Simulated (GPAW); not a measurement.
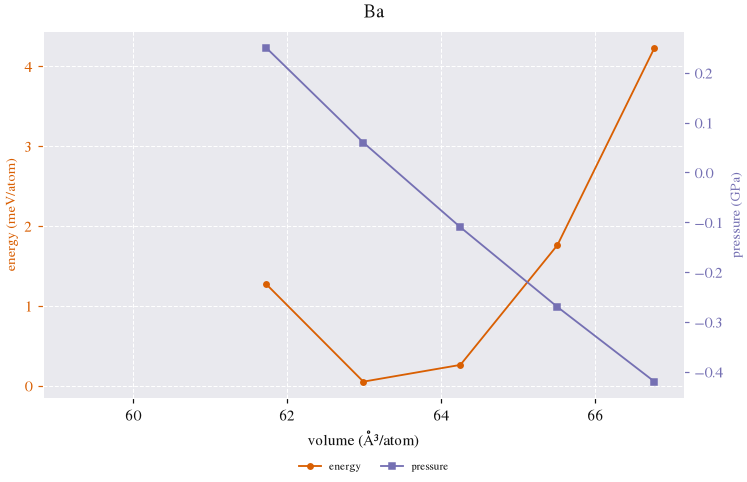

Plotted: energy and pressure against volume for Ba, space group Im-3m (No. 229).

Cell as given: a = 4.341 Å, b = 4.341 Å, c = 4.341 Å, α = 109.47°, β = 109.47°, γ = 109.47°; 1 atom.

How it was computed, with GPAW 26.7.0: PAW DFT in plane waves, on a grid or in atomic orbitals, no spin polarisation; energies at scaled volumes of the given cell, shape and fractions fixed, counted from the fit's minimum, third-order Birch-Murnaghan fit. Level: MS2.

- k mesh: 8×8×8
- occupations: Fermi–Dirac
- smearing width: 0.05 eV
- potentials: GPAW PAW data sets (gpaw data 1.2.1)
- wave cutoff: 600 eV
- program settings: basis pw

The points at volume 59.21 Å³/atom and 60.47 Å³/atom are left out of the plot. What values does the calculation give there?

```csv
volume (Å³/atom),energy (meV/atom),pressure (GPa)
59.21,8.45,0.67
60.47,4.02,0.45
```

Note: the fit and the printed pressures don't fully agree, or the minimum lies near the end of the range.

The MS2 equation of state behind this took 2.7 min of wall time on one thread of Intel Xeon Platinum 8488C (Sapphire Rapids). The host was shared with other jobs.
